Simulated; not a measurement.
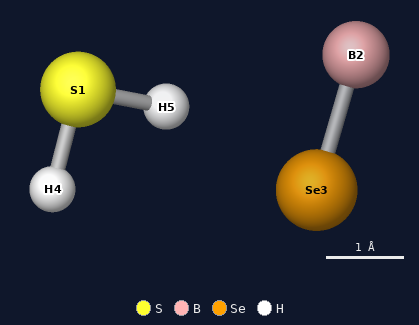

The structure (ball-and-stick view, seen at a tilt; atoms are numbered from 1 in the order of the input).

**BH₂SeS (charge −1): single-point calculation**

BH₂SeS, charge −1, computed with RKS B3LYP-D4/def2-TZVPPD.

The geometry comes from this level: PBE0-D4/def2-TZVPD.

**Log**
```
Functional definition: B3LYP
  name "B3LYP"
  cite "Stephens, Devlin, Chabalowski & Frisch, J. Phys. Chem. 98, 11623 (1994) doi:10.1021/j100096a001"
  cite "Becke, Phys. Rev. A 38, 3098 (1988) doi:10.1103/PhysRevA.38.3098"
  cite "Lee, Yang & Parr, Phys. Rev. B 37, 785 (1988) doi:10.1103/PhysRevB.37.785"
  cite "Vosko, Wilk & Nusair, Can. J. Phys. 58, 1200 (1980) doi:10.1139/p80-159"
  parameter a0 = 0.2
  parameter ax = 0.72
  parameter ac = 0.81
  exchange = (1 - a0 - ax)*slater_x + ax*b88_x + a0*exact_x
  correlation = (1 - ac)*vwn_rpa_c + ac*lyp_c
1071 factors; their error is unknown
mean field evaluation 1: about -76894.6912 eV, gradient 2.3e1 eV
mean field evaluation 2: about -76890.1952 eV, gradient 4.0e1 eV
mean field evaluation 4: about -76896.2111 eV, gradient 2.0e0 eV
mean field evaluation 8: about -76896.4732 eV, gradient 5.1e-2 eV
mean field -76896.47324747 eV, -2825.8932695429 hartree, gradient 4.7e-5 eV, S^2 0.000000; 0 other end points of the search recorded, 0 dependent functions left out
reference -76896.47348955 eV, -2825.8932784391 hartree; 29, 29 occupied and 150, 150 virtual orbitals, 1071 factors
Total energy: -76896.65890199 eV, -2825.9000922205 hartree
```

This output came from the following input.

**The input**
```yaml
crystal:
  periodic: [false, false, false]
  atoms:
    - {symbol: S, position_ang: [-0.860692, 1.630305, -0.274261]}
    - {symbol: B, position_ang: [2.166347, -0.929553, 0.986902]}
    - {symbol: Se, position_ang: [0.808614, -1.902136, 0.223028]}
    - {symbol: H, position_ang: [-1.826844, 0.878937, -0.823335]}
    - {symbol: H, position_ang: [-0.100144, 0.530390, -0.000080]}
basis:
  gaussian: {orbitals: "def2-TZVPPD.json"}
total_charge: -1
hamiltonian: {xc: {name: B3LYP}, dispersion: d4}
```

Run as:
```bash
dft run in.yaml --threads 2 --pin off --events-out ev --progress --plain --max-ram 4352MiB
```

**Summary**

```tsv
quantity	value
outcome	converged
total energy	−76896.6589 eV
mean-field energy	−76896.4735 eV
dispersion energy	−0.1854 eV
SCF solution under orbital rotations	stable
hardware	2 threads of Arm Neoverse V2, 23 GiB of memory available, shared host
wall time	3 s (CPU time 5.8 s)
peak memory	0.4 GiB
```
